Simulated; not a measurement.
# Li5TaBr: one candidate of a structure search

The task: take a trial cell of Li5TaBr to zero force and stress.

Program: an electronic-structure code. Level of theory: DFT PBE, scalar-relativistic, plane waves, PAW. These are calculated values, not measurements.

## (1) The structure to begin with

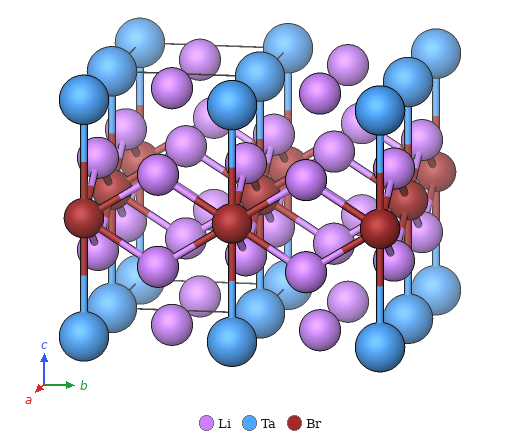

The starting structure, seen slightly off an axis (lithium purple, tantalum blue, bromine red). 2×2×1 cells are drawn. Atoms on the faces are drawn again on the opposite ones.

Structure file:

```cif
data_structure
_symmetry_space_group_name_H-M 'P4/mmm'
_symmetry_Int_Tables_number 123
_cell_length_a 3.9544
_cell_length_b 3.9544
_cell_length_c 6.3295
_cell_angle_alpha 90.000
_cell_angle_beta 90.000
_cell_angle_gamma 90.000
_cell_volume 98.97
loop_
_atom_site_label
_atom_site_type_symbol
_atom_site_symmetry_multiplicity
_atom_site_Wyckoff_symbol
_atom_site_fract_x
_atom_site_fract_y
_atom_site_fract_z
_atom_site_occupancy
Li1 Li 4 i 0.00000 0.50000 0.30543 1
Li2 Li 1 c 0.50000 0.50000 0.00000 1
Ta1 Ta 1 a 0.00000 0.00000 0.00000 1
Br1 Br 1 b 0.00000 0.00000 0.50000 1
```

Recipe of the guess: species swapped into a database cell of ZrGa5Co (P4/mmm, No. 123), with Ta on the Zr sites, Li on the Ga sites and Br on the Co sites. The dimensions are guesses.

## (2) The guess as it stands, on a coarse mesh

input.yaml

```yaml
crystal:
  lattice:
    - [3.95436232, 0.0, 0.0]
    - [0.0, 3.95436232, 0.0]
    - [0.0, 0.0, 6.32951957]
  atoms:
    - { symbol: Li, position: [0.0, 0.5, 0.30543381] }
    - { symbol: Li, position: [0.0, 0.5, 0.69456619] }
    - { symbol: Li, position: [0.5, 0.0, 0.30543381] }
    - { symbol: Li, position: [0.5, 0.0, 0.69456619] }
    - { symbol: Li, position: [0.5, 0.5, 0.0] }
    - { symbol: Ta, position: [0.0, 0.0, 0.0] }
    - { symbol: Br, position: [0.0, 0.0, 0.5] }
basis:
  ecutwfc: 420
kpoints:
  mp_grid: { grid: [4, 4, 4] }
hamiltonian:
  xc: pbe
scf:
  occupations: { method: gaussian, width: 0.1 }
  lower_state_search: "off"
output:
  forces: true
  stress: true
  eigenvalues: true
```

Launch:

```console
> dft run input.yaml --threads 1 --pin off --max-ram 2048MiB --backend cpu --events-out ev --progress --plain --runs-dir out
```

What it wrote, shortened:

```text
[...]
SCF converged after 7 iterations
Free energy (F): -13735.930194 eV
[...]
E sigma→0 (E₀):  -13735.908254 eV
Entropy (-TS):   -0.043880 eV (-6.269 meV/atom)
Fermi energy:    7.872049 eV
[...]
--- Forces (eV/Å), atoms counted from 1 ---
  atom   1  Li     0.00000000     0.00000000    -0.71891179
  atom   2  Li     0.00000000     0.00000000     0.71891179
  atom   3  Li     0.00000000     0.00000000    -0.71891179
  atom   4  Li     0.00000000     0.00000000     0.71891179
  atom   5  Li     0.00000000    -0.00000000     0.00000000
  atom   6  Ta     0.00000000    -0.00000000     0.00000000
  atom   7  Br    -0.00000000     0.00000000     0.00000000
[...]
--- Stress (GPa, compression-positive) ---
        9.647976       0.000000       0.000000
        0.000000       9.647976       0.000000
        0.000000       0.000000      16.115682
  P = ⅓ Tr σ = 11.8039 GPa (118.039 kbar)
--- Band table (eV; the first three rows and the last of 18) ---
  k-point 0: bands = ["-60.0090", "-38.8033", "-38.7660", "-38.7613", "-38.7289", "-36.7511", "-26.5931", "-26.4523", "-26.4523", "-11.2358", "0.5178", "0.7128", "0.7128", "3.2528", "7.0651", "7.2214", "7.5959", "7.5959", "7.8431", "8.4963", "9.4410", "10.4084", "11.2679", "11.2679", "13.3301"]
[...]
```

It took 2.7 s on 1 thread of Arm Neoverse V2, shared host; peak memory 0.34 GiB.

From the probe: pressure 11.8 GPa, largest force 0.72 eV/Å, gap on this mesh none (metal). A cheap, loose relaxation comes first.

## (3) Spin check on a coarse mesh

Changes to input.yaml since step 2:

```diff
@@ -11,3 +11,3 @@
     - { symbol: Li, position: [0.5, 0.5, 0.0] }
-    - { symbol: Ta, position: [0.0, 0.0, 0.0] }
+    - { symbol: Ta, position: [0.0, 0.0, 0.0], spin: 1.0 }
     - { symbol: Br, position: [0.0, 0.0, 0.5] }
@@ -26 +26,4 @@
   eigenvalues: true
+  populations: true
+magnetization:
+  spin_polarized: true
```

Launch:

```console
> dft run input.yaml --threads 1 --pin off --max-ram 2048MiB --backend cpu --events-out ev --progress --plain --runs-dir out
```

What it wrote:

```text
[... 57 lines left out ...]
SCF 1 converged in 23 iterations: F = -13736.040172 eV  dr2 = 1.30e-9
SCF converged after 23 iterations
Magnetization: 2.3265 μB (18.6632 up, 16.3368 down)
Absolute magnetization: 2.5565 μB (∫|ρ↑−ρ↓|, with the PAW one-centre terms)
Spin contamination: 0.0699 ħ² per cell (⟨S²⟩ above its minimum at these occupations)
Per-site moments (μB) at R_I (Å): [(0.03438417726939045, 0.9608561707617249), (0.03438417726939044, 0.9608561707617247), (0.034384177269390415, 0.9608561707617249), (0.03438417726939038, 0.9608561707617247), (0.09524374908384572, 1.1406723785399877), (1.1665282476838148, 1.1406723785399877), (0.0079995599942167, 0.9608561707617247)]
Free energy (F): -13736.040172 eV
Harris-Foulkes:  -13736.040172 eV  (|F-HF|=4.82e-10)
Internal energy: -13736.022956 eV  (E = F + TS)
E sigma→0 (E₀):  -13736.031564 eV
Entropy (-TS):   -0.017216 eV (-2.459 meV/atom)
Fermi energy:    8.007999 eV
--- Per-component energies (eV) ---
  E_band       = -623.673421
  E_kinetic    = 621.027483
  E_local      = -1733.765138  (includes V_loc(G=0)·N_el)
  E_nonlocal   = -78.580483
  E_hartree    = 567.816860
  E_xc         = -539.372604
  E_vxc        = -380.633493  (∫ρ·V_xc dr)
  E_paw        = -10748.551372  (= ΣΔE_a)
  E_vpaw       = -187.354882  (= ΣTr[D̂ρ^β])
  E_aug_tail   = 0.000228  (compensation charges beyond the density's cutoff)
  E_ewald      = -1824.597931
  E_smearing   = -0.017216  (= −TS)
  E_closure    = -0.000000  (closes the sum)
  Σ components = -13736.040172   (vs F -13736.040172, Δ=0.00e0)
--- Forces (eV/Å), atoms counted from 1 ---
  atom   1  Li     0.00000000     0.00000000    -0.79605070
  atom   2  Li     0.00000000     0.00000000     0.79605070
  atom   3  Li    -0.00000000     0.00000000    -0.79605070
  atom   4  Li    -0.00000000     0.00000000     0.79605070
  atom   5  Li     0.00000000    -0.00000000     0.00000000
  atom   6  Ta    -0.00000000     0.00000000     0.00000000
  atom   7  Br    -0.00000000     0.00000000     0.00000000
  max |Σ_I F_I| component: 1.11e-16 eV/Å
--- Stress (GPa, compression-positive) ---
       10.290640       0.000000       0.000000
        0.000000      10.290640       0.000000
        0.000000       0.000000      17.582053
  P = ⅓ Tr σ = 12.7211 GPa (127.211 kbar)
--- Band table (eV; the first three rows and the last of 36) ---
  k-point 0 ↑: bands = ["-60.1301", "-38.8763", "-38.8393", "-38.8344", "-38.8021", "-36.7367", "-26.9263", "-26.6544", "-26.6544", "-11.1997", "0.4623", "0.7303", "0.7303", "2.9061", "6.7961", "6.9677", "7.1467", "7.1467", "7.6417", "8.3981", "8.9825", "10.3962", "11.0279", "11.0279", "13.1696"]
  k-point 1 ↑: bands = ["-60.1301", "-38.8764", "-38.8392", "-38.8343", "-38.8022", "-36.7367", "-26.9264", "-26.6544", "-26.6544", "-11.1899", "0.1197", "0.7116", "0.7116", "3.4035", "6.8039", "6.9685", "7.3964", "7.4649", "7.4649", "8.9651", "8.9867", "10.2916", "10.2916", "10.3783", "13.6013"]
  k-point 2 ↑: bands = ["-60.1301", "-38.8766", "-38.8391", "-38.8342", "-38.8023", "-36.7367", "-26.9265", "-26.6544", "-26.6544", "-11.1801", "-0.1453", "0.6932", "0.6932", "3.8384", "6.5856", "6.8118", "7.9570", "7.9570", "8.0292", "8.9758", "8.9909", "9.4929", "9.4929", "10.3604", "13.3425"]
  k-point 17 ↓: bands = ["-59.5667", "-38.8328", "-38.8328", "-38.7989", "-38.7989", "-36.7085", "-25.9833", "-25.9833", "-25.9510", "-11.0388", "0.0631", "0.0755", "0.0755", "5.7503", "6.6251", "8.0507", "8.0507", "8.0842", "8.0842", "9.9173", "10.6530", "10.6670", "10.8083", "11.3710", "13.2284"]
--- Löwdin populations: 7 sites ---
  site symbol       q [e]    m [muB]
     0     Li      2.5693     0.0133
     1     Li      2.5693     0.0133
     2     Li      2.5693     0.0133
     3     Li      2.5693     0.0133
     4     Li      2.7526     0.0166
     5     Ta     13.6004     2.0495
     6     Br      7.3747    -0.0051
  spilling = 0.028434 (of n_electrons = 35.000000)
```

Wall time 13 s (1 thread of Arm Neoverse V2, shared host); peak memory 0.38 GiB.

Site by site:

```tsv
atom	moment in the atom's sphere (μB)	Löwdin electrons
Li1	0.03	2.57
Li2	0.03	2.57
Li3	0.03	2.57
Li4	0.03	2.57
Li5	0.10	2.75
Ta6	1.17	13.60
Br7	0.01	7.37
```

The Löwdin counts miss 1.00 of the 35 electrons, which the atomic orbitals do not span, so they are no charges.

The same cell is solved with trial moments on Ta. The largest site moment that stays is 1.17 μB and the cell's total 2.33 μB. The workflow keeps spin only above 0.25 μB on a site, so spin is kept from here on.

(Part 1 of 3 ends here.)
